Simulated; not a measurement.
# Bands by layer and vacuum level of monolayer T-GeI2, part 3 of 3

Aim: the bands that angle-resolved photoemission would see on monolayer T-GeI2, and the vacuum level.

DFT, PBEsol, plane-wave PAW, default files, scalar-relativistic (the session's first sound run).

So far, gap on the k-mesh (eV): step 2 (relaxing the atoms) 2.11; step 3 (layer-resolved bands, DOS and potential) 2.11.

## 4. With spin–orbit coupling

This step: DFT, PBEsol, plane-wave PAW, default files, with spin-orbit coupling.

Spin–orbit coupling splits and shifts levels of heavy atoms, so the bands are solved again with spinors.

input.yaml

```yaml
crystal:
  lattice:
    - [4.1300000002, 0.0, 0.0]
    - [-2.0650000001, 3.5766849178, 0.0]
    - [0.0, 0.0, 18.395]
  atoms:
    - { symbol: I, position: [0.3333333333, 0.6666666667, 0.5952667693] }
    - { symbol: Ge, position: [0.0, 0.0, 0.5] }
    - { symbol: I, position: [0.6666666667, 0.3333333333, 0.4047332307] }
kpoints:
  mp_grid: { grid: [6, 6, 1] }
  band_path:
    path:
      - [0.3333333333333, 0.3333333333333, 0.0]
      - [0.0, 0.0, 0.0]
      - [0.5, 0.0, 0.0]
      - [0.3333333333333, 0.3333333333333, 0.0]
    npoints: 20
scf:
  occupations: { method: fermi_dirac, width: 0.02 }
  n_extra_bands: 16
hamiltonian:
  xc: pbesol
  pseudopotentials: { kind: paw_fr }
output:
  forces: true
  write_potential: true
  volumetric_format: []
  fatbands: true
magnetization:
  noncollinear: true
  spin_orbit: true
```

Command:

```
> dft run input.yaml --threads 4 --pin off --max-ram 10240MiB --backend cpu --events-out ev --progress --plain --runs-dir out
```

Numbers of over 12 decimals in the logs are rounded to 6 here.

The program printed:

```text
[...]
non-collinear run that drives no moment, with spin-orbit: no starting moment large enough to seed its density (crystal.atoms[].spin), no starting occupations that ask for one, no magnetisation constraint and no magnetic field, so the semilocal B_xc is pinned to zero
Crystal: 3 atoms, lattice volume = 271.726 Å³
Basis set: ecut = 420 eV, 5257 PW (Γ), exchange–correlation on 60×60×250 points (8 copies of the dense FFT grid, shifted against one another)
Bands: 64, of which v1, the nominal top of the filled ones, is band 48 counted from 1 (47 counted from 0)
Symmetry: 12 space group operations + 12 with time reversal
[...]
k-points: 7 of 36
Projection manifold: j_resolved (fully-relativistic pseudo-atomic orbitals)
[...]
SCF iter   1: F=—  HF=-19125.112477 eV  |F-HF|=—  |Δ(HF+E_count)|=         —  Δρ=7.01e-3  dr2=1.80e-1  dr2_m=0.00e0 (ungated)  ethr=3.81e-4  |M|=0.00e0 ∫|m|=0.00e0 μB  |m|>n=0.0e0 m-floor=0.0e0 τ_xc=0.0e0  β_m=0.30  ⟨swp⟩=3.6  Hψ=1726  notcnv=0
[...]
spin=Noncollinear: Resta preconditioning applied to the charge; magnetization (m_x, m_y, m_z) channels mix plain (no charge-response kernel on spin).
SCF iter   2: F=—  HF=-19125.081394 eV  |F-HF|=—  |Δ(HF+E_count)|=   3.11e-2  Δρ=4.68e-3  dr2=6.34e-2  dr2_m=0.00e0 (ungated)  ethr=3.75e-4  |M|=0.00e0 ∫|m|=0.00e0 μB  |m|>n=0.0e0 m-floor=0.0e0 τ_xc=0.0e0  β_m=0.51  ⟨swp⟩=3.7  Hψ=318  notcnv=0
[...]
SCF iter   8: F=-19125.071198 eV  HF=-19125.071198 eV  |F-HF|=3.49e-9  |Δ(HF+E_count)|=   1.50e-7  Δρ=1.50e-6  dr2=1.11e-8  dr2_m=0.00e0 (ungated)  ethr=2.08e-10  |M|=0.00e0 ∫|m|=0.00e0 μB  |m|>n=0.0e0 m-floor=0.0e0 τ_xc=0.0e0  ⟨swp⟩=12.6  Hψ=1413  notcnv=0
SCF 1 converged in 8 iterations: F = -19125.071198 eV  dr2 = 1.11e-8
[...]
SCF converged after 8 iterations
Magnetization: |M| = 0.0000 μB,  M = (+0.0000, +0.0000, +0.0000) μB
Absolute magnetization: 0.0000 μB (∫|m|)
  site 0: m = (+0.0000, +0.0000, +0.0000) μB, |m| = 0.0000 μB  (R = 1.22 Å)
  site 1: m = (+0.0000, +0.0000, +0.0000) μB, |m| = 0.0000 μB  (R = 1.22 Å)
  site 2: m = (+0.0000, +0.0000, +0.0000) μB, |m| = 0.0000 μB  (R = 1.22 Å)
Free energy (F): -19125.071198 eV
[...]
Internal energy: -19125.071198 eV  (E = F + TS)
E sigma→0 (E₀):  -19125.071198 eV
Fermi energy:    -0.096630 eV
[...]
--- Forces (eV/Å), atoms counted from 1 ---
  atom   1  I     -0.00000000     0.00000000     0.05826390
  atom   2  Ge     0.00000000     0.00000000     0.00000000
  atom   3  I     -0.00000000    -0.00000000    -0.05826390
  max |Σ_I F_I| component: 2.31e-18 eV/Å
--- Band table (eV; the first three rows and the last of 7) ---
  k-point 0: bands = [... 44 lower, -1.7473, -1.7473, -1.5511, -1.5511, 0.8790, 0.8790, 1.4028, 1.4028, ... 12 higher]
  k-point 1: bands = [... 44 lower, -2.0225, -2.0225, -1.1082, -1.1082, 1.2850, 1.2850, 1.8585, 1.8585, ... 12 higher]
  k-point 2: bands = [... 44 lower, -2.1948, -2.1948, -1.7636, -1.7636, 1.6105, 1.6105, 2.2750, 2.2750, ... 12 higher]
  k-point 6: bands = [... 44 lower, -2.8092, -2.8092, -1.6019, -1.6019, 2.2806, 2.2806, 2.2930, 2.2930, ... 12 higher]
```

It took 89 s on 4 threads of Arm Neoverse V1, shared host; peak memory 1.7 GiB; 5.9 min of CPU time.

This step gave:

* free energy: -19125.0712 eV
* Fermi energy: -0.09663 eV
* gap on the k-mesh: 1.987 eV
* gap on the path: 1.965 eV
* least direct gap on the path: 2.340 eV
* valence top on path: 0.0218 eV
* ionisation potential, upper face: 5.537 eV
* upper vacuum level less the lowest empty level (Kohn–Sham affinity): 3.572 eV
* ionisation potential, lower face: 5.537 eV

The electronic bands at the labelled points (eV, zero at the valence-band maximum; v1 is the highest filled band, c1 the lowest empty one):

```tsv
point	v4	v3	v2	v1	c1	c2	c3	c4
K	-1.70	-1.70	-0.49	-0.49	3.39	3.39	3.40	3.40
Γ	-0.64	-0.64	-0.44	-0.44	1.99	1.99	2.51	2.51
M	-1.24	-1.24	-0.94	-0.94	2.70	2.70	3.42	3.42
K	-1.70	-1.70	-0.49	-0.49	3.39	3.39	3.40	3.40
```

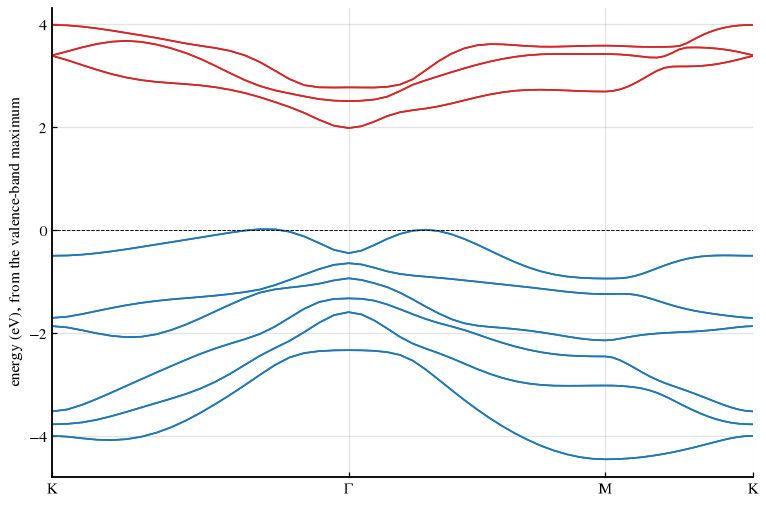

Electronic bands along the path; lines of filled and empty bands in two colours.

The two runs compared:

```tsv
quantity	this run	base run	difference
ionisation potential, upper face (eV)	5.5373	5.6159	-0.0786
upper vacuum level less the lowest empty level (Kohn–Sham affinity) (eV)	3.5723	3.5469	0.0254
gap on the path (eV)	1.9654	2.0690	-0.104
gap on the k-mesh (eV)	1.9872	2.1114	-0.124
```

One result that differs is the gap on the k-mesh, 1.99 eV against 2.11 eV.

## 5. What came out

* ionisation potential: 5.62 eV
* electron affinity (Kohn–Sham): 3.55 eV

**Reading.** The valence top of monolayer T-GeI2 lies 5.62 eV below the vacuum and the lowest empty level 3.55 eV without spin–orbit coupling (5.54 and 3.57 eV with it). The gap on the path is indirect, from a point between K and Γ to Γ; with spin–orbit coupling it is indirect, from a point between K and Γ to Γ, 1.97 eV. At 21.2 eV the valence spectrum has its highest listed peaks within 10.6 eV at 0.0 eV (I 5p), 0.5 eV (I 5p), 1.7 eV (I 5p), 2.8 eV (I 5p) and 3.9 eV (I 5p). At 1486.7 eV the valence spectrum has its highest listed peaks within 13 eV at 0.0 eV (I 5p), 0.5 eV (I 5p), 1.7 eV (I 5p), 2.8 eV (I 5p) and 12.1 eV (I 5s), and the deeper Ge 3d line at 24.2 eV is higher still (without the spin–orbit splitting that a measurement shows). The shell named is the one with most of the intensity, cross sections included, not always the one with most states there. In the main run, from 1486.7 eV towards hard X-rays the I 5s share grows by 26 points, as its cross section falls more slowly with photon energy than those of the shells it gains on. With spin-orbit coupling on, the ionisation potential moves from 5.62 to 5.54 eV. The in-plane lattice is the parent's, not this functional's own, and band edges are sensitive to such strain. Where the k-mesh misses a band edge that the path finds, ionisation potential and affinity are moved to the path's edges (steps: bands and soc). Semilocal functionals put filled localised shells such as Ge 3d too near the top of the filled states. The affinity uses the Kohn–Sham gap, which is too small, so the true affinity is lower and the true ionisation potential usually higher.

[Logs are printed without paths, hosts, clocks, repeated set-up lines and the standing remarks that a program may print on its own settings, such as how far it seeks lower states.]

[Hosts, paths, dates, database ids (printed as entryN), source tags and the programs' standing remarks are cut or masked in the printed files.]

[Maps of the electrostatic potential energy from the program leave out the sawtooth potential of an applied field or a dipole correction, so their vacuum need not be flat; work functions include it.]
